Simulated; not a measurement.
# Deformation potentials of MoS2 (P6_3/mmc) by GW

Wanted: gap changes of MoS2 (P6_3/mmc) under several strains (per length; ions relaxed at each).

Program: an electronic-structure code. Level of theory: a semilocal functional, HSE06 and G0W0, plane waves, PAW. Results are calculated unless marked as measured.

The database entry behind the starting cell differs from later determinations by our own check (about 0.3 % long), so it need not match the best structure at ambient conditions.

### 1. The starting structure

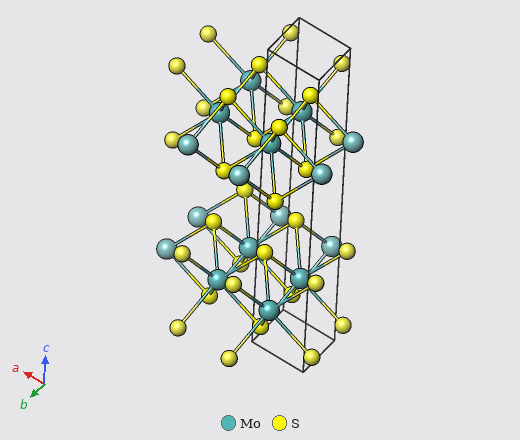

Start, viewed from a free direction; molybdenum teal, sulfur yellow. 2×2×1 cells are drawn. Some periodic images of atoms are drawn too.

The cell is from the Crystallography Open Database; the positions were relaxed with PBE. The default PAW set here is soft_2. Its files were made with PBE.

### 2. Unstrained: PBE

This step: DFT, PBE, plane waves, PAW.

Contents of input.yaml:

```yaml
crystal:
  lattice:
    - [3.169, 0.0, 0.0]
    - [-1.5845, 2.7444345046, 0.0]
    - [0.0, 0.0, 12.324]
  atoms:
    - { symbol: Mo, position: [0.3333333333, 0.6666666667, 0.25] }
    - { symbol: Mo, position: [0.6666666667, 0.3333333333, 0.75] }
    - { symbol: S, position: [0.3333333333, 0.6666666667, 0.6232732618] }
    - { symbol: S, position: [0.6666666667, 0.3333333333, 0.1232732618] }
    - { symbol: S, position: [0.3333333333, 0.6666666667, 0.8767267382] }
    - { symbol: S, position: [0.6666666667, 0.3333333333, 0.3767267382] }
kpoints:
  mp_grid: { grid: [12, 12, 2] }
  band_path:
    path:
      - [0.0, 0.0, 0.0]
      - [0.5, 0.0, 0.0]
      - [0.33333333, 0.33333333, 0.0]
      - [0.0, 0.0, 0.5]
      - [0.5, 0.0, 0.5]
      - [0.33333333, 0.33333333, 0.5]
      - [0.1666666667, 0.1666666667, 0.0]
    npoints: 1
hamiltonian:
  xc: pbe
scf:
  occupations: { method: fermi_dirac, width: 0.02 }
  n_extra_bands: 6
output:
  eigenvalues: true
```

On the command line:

```sh
dft run input.yaml --threads 3 --pin off --max-ram 92160MiB --backend cuda --events-out ev --progress --plain --runs-dir out --devices 1 --max-vram 13GiB
```

Numbers of over 12 decimals in the logs are rounded to 6 here.

Log:

```text
scf.n_extra_bands = 6 over 26 filled bands (N_el = 52.0): the run solves 32 bands
GPUs: using 1 of 1 available (devices: 1).
Engine: dft, x86_64-unknown-linux-gnu
Pseudopotentials: kind: paw
Pseudopotential: Mo, paw, valence charge 14, recommended cutoff 420 eV (normal), Mo.paw
Pseudopotential: S, paw, valence charge 6, recommended cutoff 420 eV (normal), S.paw
Functional definition: PBE
  parameter kappa = 0.804
  parameter beta = 0.066725
  exchange = pbe_x(kappa = kappa, mu = beta*pi^2/3)
  correlation = pbe_c(beta = beta)
device memory: the entry about to start is reckoned to put 2.8 GiB on a device that reports 49.1 GiB free (of which the cap on the GPU budget leaves the run 13.0 GiB)
GPU FFT provider: cuFFT
GPU libraries: cuBLAS 13.8.2, cuFFT 12.4.0, cuSOLVER 12.3.4
Crystal: 6 atoms, lattice volume = 107.183 Å³
Basis set: ecut = 420 eV, 2081 PW (Γ)
Bands: 32, of which v1, the nominal top of the filled ones, is band 26 counted from 1 (25 counted from 0)
Symmetry: 24 space group operations
Space group: P63/mmc (ITA 194), of the structure as read, at distance tolerance 4.8e-5 Å
k-points: 38 of 288
Non-local potential: Mo, projectors of the file, l = 0: 3, l = 1: 2, l = 2: 2, l = 3: 1
Non-local potential: S, projectors of the file, l = 0: 2, l = 1: 2, l = 2: 2
PAW form: soft (Blöchl's): semilocal exchange-correlation on the pseudo side does not see the compensation charge
PAW one-centre angular grid: Mo, 590 points (default); XC on 64 Gauss nodes
PAW one-centre angular grid: S, 110 points (default); XC on 64 Gauss nodes
Initial density: superposition of atomic densities (neutral atoms: chi_scale 0, normalization atom), corrected by the library's trained network
Initial wavefunctions: pseudopotential atomic-orbital guess
GPU buffer pool allocated for 51840 grid points (all kernels)
GPU transforms: local potential and band sums: pruned to the plane-wave sphere, on 24×24×90
Functional: x = pbe(κ = 0.804, μ = 0.219515), c = pbe(β = 0.066725)
SCF iter   1: F=—  HF=-13525.528064 eV  |F-HF|=—  |Δ(HF+E_count)|=         —  Δρ=5.49e-3  dr2=7.43e-3  ethr=1.77e-3  ⟨swp⟩=7.5  Hψ=5525  notcnv=0
preconditioner: auto → Resta (q_TF=auto, 2.418 Å⁻¹)  ε∞=8.7  [insulator: Δε(μ)=0.890 eV  Ē_g=7.762 eV  σ=0.020 eV  W_gap=1.00  n_scr=26 (ndim 8)  ℏωp=21.5 eV  f_vac=0.016  D(μ)=0.00/eV (n_scr^D=0)  ε∞_Penn≈8.7]
SCF iter   2: F=—  HF=-13525.536786 eV  |F-HF|=—  |Δ(HF+E_count)|=   8.72e-3  Δρ=3.13e-3  dr2=2.37e-3  ethr=1.43e-5  ⟨swp⟩=2.0  Hψ=2413  notcnv=0  defer=19
SCF iter   3: F=—  HF=-13525.541550 eV  |F-HF|=—  |Δ(HF+E_count)|=   4.76e-3  Δρ=4.30e-4  dr2=4.76e-4  ethr=4.55e-6  ⟨swp⟩=2.0  Hψ=1998  notcnv=0  defer=19
SCF iter   4: F=—  HF=-13525.541508 eV  |F-HF|=—  |Δ(HF+E_count)|=   4.20e-5  Δρ=1.13e-4  dr2=9.04e-6  ethr=9.16e-7  ⟨swp⟩=2.1  Hψ=1552  notcnv=0  defer=19
SCF iter   5: F=—  HF=-13525.541557 eV  |F-HF|=—  |Δ(HF+E_count)|=   4.89e-5  Δρ=4.36e-5  dr2=1.70e-6  ethr=1.74e-8  ⟨swp⟩=2.0  Hψ=1701  notcnv=0  defer=19
SCF iter   6: F=-13525.541558 eV  HF=-13525.541558 eV  |F-HF|=2.43e-8  |Δ(HF+E_count)|=   1.59e-6  Δρ=8.10e-6  dr2=8.33e-8  ethr=1.92e-10  ⟨swp⟩=4.0  Hψ=3729  notcnv=0
SCF 1 converged in 6 iterations: F = -13525.541558 eV  dr2 = 8.33e-8
[...]
device memory: the entry about to start is reckoned to put 1.6 GiB on a device that reports 47.1 GiB free (of which the cap on the GPU budget leaves the run 13.0 GiB)
NSCF: frozen V_eff on 7 k-points
SCF converged after 6 iterations
Free energy (F): -13525.541558 eV
Harris-Foulkes:  -13525.541558 eV  (|F-HF|=2.43e-8)
Internal energy: -13525.541558 eV  (E = F + TS)
E sigma→0 (E₀):  -13525.541558 eV
Fermi energy:    11.331450 eV
--- Per-component energies (eV) ---
  E_band       = -312.721124
  E_kinetic    = 1312.451484
  E_local      = -3932.957419  (includes V_loc(G=0)·N_el)
  E_nonlocal   = 398.398234
  E_hartree    = 1513.237939
  E_xc         = -757.260249
  E_vxc        = -810.368458  (∫ρ·V_xc dr)
  E_paw        = -8803.081201  (= ΣΔE_a)
  E_vpaw       = -306.710879  (= ΣTr[D̂ρ^β])
  E_aug_tail   = 0.000083  (compensation charges beyond the density's cutoff)
  E_ewald      = -3256.330429
  E_smearing   = -0.000000  (= −TS)
  E_closure    = -0.000000  (closes the sum)
  Σ components = -13525.541558   (vs F -13525.541558, Δ=0.00e0)
--- Band table (eV; the first three rows and the last of 38) ---
  k-point 0: bands = [... 22 lower, 8.7512, 9.7122, 9.7610, 10.9058, 12.9960, 12.9960, 13.0231, 13.0231, ... 2 higher]
  k-point 1: bands = [... 22 lower, 8.7283, 8.7283, 10.6382, 10.6382, 13.0014, 13.0014, 13.0014, 13.0014, ... 2 higher]
  k-point 2: bands = [... 22 lower, 8.8381, 9.7695, 9.8536, 10.7007, 12.8789, 12.9198, 12.9917, 13.0420, ... 2 higher]
  k-point 37: bands = [... 22 lower, 8.0313, 8.0313, 10.1960, 10.1960, 11.9357, 11.9357, 13.2124, 13.2124, ... 2 higher]
```

Wall time 7.8 s (1 × NVIDIA H100 80GB HBM3 (shared by 6 runs) with 3 threads of AMD EPYC 7R13 (Zen 3), shared host); peak memory 0.93 GiB.

In the SCF lines HF is the Harris–Foulkes energy and dr2 the Hartree energy of the density residual, in eV; the loop may stop once dr2 is under the threshold and the program's other checks hold. Hψ counts applications of the Hamiltonian.

Numbers from this step:

| Quantity | Value |
| --- | --- |
| gap | 0.8872 eV |
| valence top at | Γ |
| conduction bottom at | k = (0.167, 0.167, 0.000) |
| least direct gap | 1.650 eV |

The gap is indirect, with the least direct gap 0.76 eV higher.

### 3. Unstrained: G0W0

Now the one-shot GW correction: screening in the RPA, then the self-energy of the levels asked for.

This step: G0W0 on PBE, plane waves, PAW.

input.yaml, the sections that differ from step 2:

```yaml
kpoints:
  mp_grid: { grid: [6, 6, 2] }
scf:
  occupations: { method: fixed }
gw:
  n_empty_bands: 403
  ecut_chi: 140
  qp_bands: [v2, c2]
  qp_kpoints: band_edges
  screening: { model: contour_deformation }
# crystal, hamiltonian: as in step 2
# output: removed
```

Log:

```text
GPUs: using 1 of 1 available (devices: 1).
[...]
GPU FFT provider: cuFFT
GPU libraries: cuBLAS 13.8.2, cuFFT 12.4.0, cuSOLVER 12.3.4
Crystal: 6 atoms, lattice volume = 107.183 Å³
Basis set: ecut = 420 eV, 2081 PW (Γ)
Bands: 32, of which v1, the nominal top of the filled ones, is band 26 counted from 1 (25 counted from 0)
Symmetry: 24 space group operations
[...]
k-points: 14 of 72
[...]
GPU buffer pool allocated for 51840 grid points (all kernels)
[...]
SCF iter   1: F=—  HF=-13525.527101 eV  |F-HF|=—  |Δ(HF+E_count)|=         —  Δρ=5.47e-3  dr2=7.34e-3  ethr=1.77e-3  ⟨swp⟩=5.0  Hψ=1664  notcnv=0  defer=42
[...]
SCF iter   7: F=-13525.541033 eV  HF=-13525.541033 eV  |F-HF|=1.94e-9  |Δ(HF+E_count)|=   5.49e-8  Δρ=2.19e-6  dr2=5.11e-9  ethr=1.92e-10  ⟨swp⟩=4.9  Hψ=1303  notcnv=0
SCF 1 converged in 7 iterations: F = -13525.541033 eV  dr2 = 5.11e-9
[...]
NSCF: frozen V_eff on 14 k-points, pencils in batches of 32, up to order 128
[...]
NSCF: frozen V_eff on 14 k-points
G₀W₀ screening: q 1/14
[... further progress lines ...]
SCF converged after 7 iterations
Free energy (F): -13525.541033 eV
[...]
Internal energy: -13525.541033 eV  (E = F + TS)
E sigma→0 (E₀):  -13525.541033 eV
Fermi energy:    10.905230 eV
[...]
--- Band table (eV; the first three rows and the last of 14) ---
  k-point 0: bands = [... 22 lower, 8.7509, 9.7117, 9.7605, 10.9052, 12.9958, 12.9958, 13.0230, 13.0230, ... 2 higher]
  k-point 1: bands = [... 22 lower, 8.7280, 8.7280, 10.6376, 10.6376, 13.0013, 13.0013, 13.0013, 13.0013, ... 2 higher]
  k-point 2: bands = [... 22 lower, 8.8379, 9.7167, 9.7356, 10.1314, 12.3948, 12.7580, 12.7614, 12.9636, ... 2 higher]
  k-point 13: bands = [... 22 lower, 8.0310, 8.0310, 10.1973, 10.1973, 11.9352, 11.9352, 13.2124, 13.2124, ... 2 higher]
--- G₀W₀: contour deformation, 7 samples at zero and on the imaginary axis and 1 off it, 72 q-points, 403 empty bands' worth ---
  eigenvalues of the whole cell's RPA ε∞ on this k-mesh (on a slab, of 1 + 4πα/V) = 6.1899, 15.0639, 15.0639; static W/v taken at q = 0 is 0.069228
  bands read: the sum over 429 bands ends inside a degenerate multiplet in 8 slots, whose members it reads at an even weight; the widest, k=1: bands 429 to 430 (counted from 1) at 1/2 each
  gw.qp_kpoints: band_edges: 12 of 14 stored k-points solved, in 1 pass; an edge of the gap read off the rows below is read off those points alone
    valence top: of the k-points left out ik 7 came nearest to being solved in a further pass, in band 25 (counted from 1, as in the quasiparticle table): it holds the edge there only if its correction is more favourable than any solved in that band by at least 1.290 eV; those differ by 0.406 eV
    conduction bottom: of the k-points left out ik 5 came nearest to being solved in a further pass, in band 27 (counted from 1, as in the quasiparticle table): it holds the edge there only if its correction is more favourable than any solved in that band by at least 0.660 eV; those differ by 0.249 eV
    ik  band        ε_KS         Σx   Σc(E_QP)       V_xc       Z   E_QP_lin       E_QP  E_QP is
     0    25      9.7605   -18.6914     1.0125   -17.5841  0.7294     9.6654     9.6656  root
     0    26     10.9052   -19.7414     0.4957   -19.1846  0.7366    10.8441    10.8441  root
     0    27     12.9958   -13.7804    -4.3594   -18.5113  0.7390    13.3702    13.3674  root
     0    28     12.9958   -13.7804    -4.3594   -18.5113  0.7390    13.3702    13.3674  root
     1    25     10.6376   -19.4299     0.7602   -18.5562  0.7382    10.5240    10.5242  root
     1    26     10.6376   -19.4299     0.7602   -18.5562  0.7382    10.5240    10.5242  root
     1    27     13.0013   -13.7266    -4.3556   -18.4473  0.7388    13.3691    13.3664  root
     1    28     13.0013   -13.7266    -4.3556   -18.4473  0.7388    13.3691    13.3664  root
[...]
13    25     10.1973   -19.2761     0.4443   -18.8188  0.7377    10.1843    10.1843  root
    13    26     10.1973   -19.2761     0.4443   -18.8188  0.7377    10.1843    10.1843  root
    13    27     11.9352   -16.1195    -3.9836   -20.5345  0.7319    12.3699    12.3667  root
    13    28     11.9352   -16.1195    -3.9836   -20.5345  0.7319    12.3699    12.3667  root
```

Run time: 34 s. Hardware: 1 × NVIDIA H100 80GB HBM3 (shared by 6 runs) with 3 threads; peak memory 1.6 GiB.

This step gave:

```
bands summed                                 : 429
RPA ε∞ on this mesh (eigenvalues)            : 6.190, 15.06, 15.06
plane waves in the screening matrix          : 365
q-points in the mesh                         : 72
G0W0 gap on the mesh                         : 1.240 eV
k of the valence top                         : 0, 0, 0
k of the conduction bottom                   : 0.1667, 0.1667, 0
starting gap on the mesh                     : 0.8884 eV
Z at the valence top                         : 0.7366
Z at the conduction bottom                   : 0.7472
least direct G0W0 gap on the computed points : 2.081 eV
```

The gap on the mesh goes from 0.89 eV to 1.24 eV, a correction of +0.35 eV. Between the two edge states, bare exchange in place of the xc potential would open the gap by 4.75 eV, and correlation takes back 4.40 eV.

### 4. Unstrained: HSE06

HSE06 mixes in a quarter of exact exchange at short range. Exchange couples all pairs of k points, which makes a full band path dear, so levels are read on the mesh and at chosen points.

This step: DFT, HSE06, plane waves, PAW.

input.yaml: that of step 3 with these lines changed.

```diff
@@ -14,11 +14,18 @@
   mp_grid: { grid: [6, 6, 2] }
+  band_path:
+    path:
+      - [0.0, 0.0, 0.0]
+      - [0.5, 0.0, 0.0]
+      - [0.33333333, 0.33333333, 0.0]
+      - [0.0, 0.0, 0.5]
+      - [0.5, 0.0, 0.5]
+      - [0.33333333, 0.33333333, 0.5]
+      - [0.1666666667, 0.1666666667, 0.0]
+    npoints: 1
 hamiltonian:
-  xc: pbe
+  xc: hse06
 scf:
   occupations: { method: fixed }
-gw:
-  n_empty_bands: 403
-  ecut_chi: 140
-  qp_bands: [v2, c2]
-  qp_kpoints: band_edges
-  screening: { model: contour_deformation }
+  n_extra_bands: 6
+output:
+  eigenvalues: true
```

Log:

```text
[...]
GPUs: using 1 of 1 available (devices: 1).
[...]
davidson cushion auto → on  (no smearing: the cushion is to keep the highest requested band from converging to the state above it; pin scf.eigensolver.cushion to override)
[...]
GPU FFT provider: cuFFT
GPU libraries: cuBLAS 13.8.2, cuFFT 12.4.0, cuSOLVER 12.3.4
Crystal: 6 atoms, lattice volume = 107.183 Å³
Basis set: ecut = 420 eV, 2081 PW (Γ)
Bands: 32, of which v1, the nominal top of the filled ones, is band 26 counted from 1 (25 counted from 0)
Symmetry: 24 space group operations
[...]
k-points: 14 of 72
[...]
GPU buffer pool allocated for 51840 grid points (all kernels)
[...]
SCF iter   1: F=—  HF=-13525.523435 eV  |F-HF|=—  |Δ(HF+E_count)|=         —  Δρ=5.56e-3  dr2=8.03e-3  ethr=1.77e-3  ⟨swp⟩=5.7  Hψ=1935  notcnv=0
[...]
SCF iter   5: F=-13525.537512 eV  HF=-13525.537511 eV  |F-HF|=1.50e-6  |Δ(HF+E_count)|=   7.22e-4  Δρ=8.69e-5  dr2=4.49e-6  ethr=5.72e-7  ⟨swp⟩=3.0  Hψ=1281  notcnv=0
SCF 1 stopped early in 5 iterations: F = -13525.537512 eV  dr2 = 4.49e-6
[...]
GPU FFT provider: cuFFT
GPU libraries: cuBLAS 13.8.2, cuFFT 12.4.0, cuSOLVER 12.3.4
[...]
GPU buffer pool allocated for 51840 grid points (all kernels)
[...]
Exchange kernel: α = 0.2500, screened, ω = 0.2079 Å⁻¹, Wigner–Seitz truncation, v(0) = 1044.3486 eV·Å³, q-mesh 6×6×2, nearest image of the exchange supercell L = 19.01 Å, pair-density grid 15×15×54, without the augmentation charges, whose exchange is taken in its separable form by FFT convolution over the k-point mesh (sized by the pseudopotential files, 20×20×90 at the most), smooth part of the exact exchange by density-matrix convolution in up to 3.02 GiB of GPU memory as planned if the GPU has room (build and FFT work areas not counted)
Frozen-core exchange: fock
SCF iter   1: F=—  HF=-13531.613802 eV  |F-HF|=—  |Δ(HF+E_count)|=         —  Δρ=1.13e-2  dr2=2.77e-1  ethr=8.64e-8  ⟨swp⟩=7.6  Hψ=2688  notcnv=0
[...]
SCF iter   7: F=-13531.573010 eV  HF=-13531.573010 eV  |F-HF|=1.03e-7  |Δ(HF+E_count)|=   4.79e-5  Δρ=2.64e-5  dr2=6.68e-6  ethr=8.64e-8  ⟨swp⟩=4.0  Hψ=1272  notcnv=0
SCF 2 stopped early in 7 iterations: F = -13531.573010 eV  dr2 = 6.68e-6
hybrid outer 1: dexx = +2.090e-2 eV, tail = 2.76e-5 eV
GPU FFT provider: cuFFT
GPU libraries: cuBLAS 13.8.2, cuFFT 12.4.0, cuSOLVER 12.3.4
GPU buffer pool allocated for 51840 grid points (all kernels)
[...]
Frozen-core exchange: fock
SCF iter   1: F=—  HF=-13531.573001 eV  |F-HF|=—  |Δ(HF+E_count)|=         —  Δρ=5.80e-5  dr2=1.45e-6  ethr=2.66e-7  ⟨swp⟩=3.0  Hψ=1121  notcnv=0
[...]
SCF iter   4: F=-13531.573002 eV  HF=-13531.573002 eV  |F-HF|=2.51e-10  |Δ(HF+E_count)|=   2.80e-8  Δρ=1.24e-6  dr2=3.82e-8  ethr=1.31e-10  ⟨swp⟩=3.0  Hψ=1114  notcnv=0
SCF 3 converged in 4 iterations: F = -13531.573002 eV  dr2 = 3.82e-8
hybrid outer 2: dexx = +3.066e-6 eV, tail = 9.24e-8 eV, Δε = 1.84e-3 eV (about 9.69e-5 eV left of the loop's levels)
[...]
hybrid SCF converged: 2 outer / 11 inner (+5 warm-up), last move |dexx| = 3.07e-6 eV, tail = 9.24e-8 eV
Stability not checked: this state was not tested for a lower state beside it, because the functional holds exact exchange (a hybrid, or Hartree-Fock), whose exchange loop this test does not read (fock_operator; see scf.lower_state_search)
Free energy (F): -13531.573003 eV
Frozen-core exchange: fock
[...]
Internal energy: -13531.573003 eV  (E = F + TS)
E sigma→0 (E₀):  -13531.573003 eV
Fermi energy:    10.531519 eV
[...]
--- Band table (eV; the first three rows and the last of 14) ---
  k-point 0: bands = [... 22 lower, 8.1761, 9.1045, 9.2844, 10.5315, 13.3459, 13.3459, 13.3765, 13.3765, ... 2 higher]
  k-point 1: bands = [... 22 lower, 8.1493, 8.1493, 10.2216, 10.2216, 13.3502, 13.3502, 13.3502, 13.3502, ... 2 higher]
  k-point 2: bands = [... 22 lower, 8.1988, 9.1391, 9.2137, 9.6844, 12.6547, 13.0345, 13.1115, 13.2536, ... 2 higher]
  k-point 13: bands = [... 22 lower, 7.2442, 7.2442, 9.8225, 9.8225, 12.0271, 12.0271, 13.6053, 13.6053, ... 2 higher]
```

Wall time 25 s (1 × NVIDIA H100 80GB HBM3 (shared by 6 runs) with 3 threads); peak memory 1.3 GiB; 30 s of CPU time.

Numbers from this step:

```
gap                     : 1.448 eV
valence top at          : Γ
conduction bottom at    : k = (0.167, 0.167, 0.000)
least direct gap        : 2.110 eV
exact-exchange fraction : 0.25
```

The gap stands +0.56 eV against PBE.

### 5. Hydrostatic -2.0 %: PBE

This step: DFT, PBE, plane waves, PAW.

The cell differs from the one that the last finished run ended in (a 3.169 → 3.106 Å, b 3.169 → 3.106 Å, c 12.324 → 12.078 Å).

Contents of input.yaml:

```yaml
crystal:
  lattice:
    - [3.10562, 0.0, 0.0]
    - [-1.55281, 2.6895458145, 0.0]
    - [0.0, 0.0, 12.07752]
  atoms:
    - { symbol: Mo, position: [0.3333333333, 0.6666666667, 0.25] }
    - { symbol: Mo, position: [0.6666666667, 0.3333333333, 0.75] }
    - { symbol: S, position: [0.3333333333, 0.6666666667, 0.6192095368] }
    - { symbol: S, position: [0.6666666667, 0.3333333333, 0.1192095368] }
    - { symbol: S, position: [0.3333333333, 0.6666666667, 0.8807904632] }
    - { symbol: S, position: [0.6666666667, 0.3333333333, 0.3807904632] }
kpoints:
  mp_grid: { grid: [12, 12, 2] }
  band_path:
    path:
      - [0.0, 0.0, 0.0]
      - [0.5, 0.0, 0.0]
      - [0.33333333, 0.33333333, 0.0]
      - [0.0, 0.0, 0.5]
      - [0.5, 0.0, 0.5]
      - [0.33333333, 0.33333333, 0.5]
      - [0.1666666667, 0.1666666667, 0.0]
    npoints: 1
hamiltonian:
  xc: pbe
scf:
  occupations: { method: fermi_dirac, width: 0.02 }
  n_extra_bands: 6
output:
  eigenvalues: true
  write_density: true
  write_potential: true
  elf: true
  volumetric_format: npy
```

Log:

```text
[...]
GPUs: using 1 of 1 available (devices: 1).
[...]
GPU FFT provider: cuFFT
GPU libraries: cuBLAS 13.8.2, cuFFT 12.4.0, cuSOLVER 12.3.4
Crystal: 6 atoms, lattice volume = 100.880 Å³
Basis set: ecut = 420 eV, 1973 PW (Γ)
Bands: 32, of which v1, the nominal top of the filled ones, is band 26 counted from 1 (25 counted from 0)
Symmetry: 24 space group operations
[...]
k-points: 38 of 288
[...]
GPU buffer pool allocated for 46656 grid points (all kernels)
[...]
SCF iter   1: F=—  HF=-13525.342816 eV  |F-HF|=—  |Δ(HF+E_count)|=         —  Δρ=5.93e-3  dr2=1.09e-2  ethr=1.77e-3  ⟨swp⟩=7.4  Hψ=5586  notcnv=0
[...]
SCF iter   6: F=-13525.355577 eV  HF=-13525.355577 eV  |F-HF|=1.60e-9  |Δ(HF+E_count)|=   1.06e-7  Δρ=3.85e-6  dr2=2.27e-8  ethr=1.92e-10  ⟨swp⟩=4.6  Hψ=3410  notcnv=0
SCF 1 converged in 6 iterations: F = -13525.355577 eV  dr2 = 2.27e-8
[...]
SCF converged after 6 iterations
Free energy (F): -13525.355577 eV
[...]
Internal energy: -13525.355577 eV  (E = F + TS)
E sigma→0 (E₀):  -13525.355577 eV
Fermi energy:    12.241219 eV
[...]
--- Band table (eV; the first three rows and the last of 38) ---
  k-point 0: bands = [... 22 lower, 9.8932, 10.4604, 10.7535, 11.8661, 14.1374, 14.1374, 14.1777, 14.1777, ... 2 higher]
  k-point 1: bands = [... 22 lower, 9.8618, 9.8618, 11.5802, 11.5802, 14.1390, 14.1390, 14.1390, 14.1390, ... 2 higher]
  k-point 2: bands = [... 22 lower, 9.9219, 10.4897, 10.9136, 11.6539, 14.0247, 14.0561, 14.0685, 14.0989, ... 2 higher]
  k-point 37: bands = [... 22 lower, 8.8649, 8.8649, 11.2006, 11.2006, 13.1932, 13.1932, 14.0726, 14.0726, ... 2 higher]
```

The job ended after 5.5 s (1 × NVIDIA H100 80GB HBM3 (shared by 6 runs) with 3 threads; peak memory 0.93 GiB).

Numbers from this step:

```yaml
gap: 0.7861 eV
valence_top_at: Γ
conduction_bottom_at: k = (0.167, 0.167, 0.000)
least_direct_gap: 1.857 eV
```

The gap is indirect, with the least direct gap 1.07 eV higher.

(Continued in part 2 of 3.)

[Paths, hosts, dates, memory and timing lines, banners, echoed tables and standing remarks are left out of the program output.]

[Logs are printed without paths, hosts, clocks, repeated set-up lines and the standing remarks that a program may print on its own settings, such as how far it seeks lower states.]

[Runs of the session that timed out or met a known fault of the program may be left out.]

[Cells called generated may have been cut or substituted from an entry of the Crystallography Open Database or the Materials Project.]

[Hosts, paths, dates, database ids (printed as entryN), source tags and the programs' standing remarks are cut or masked in the printed files.]
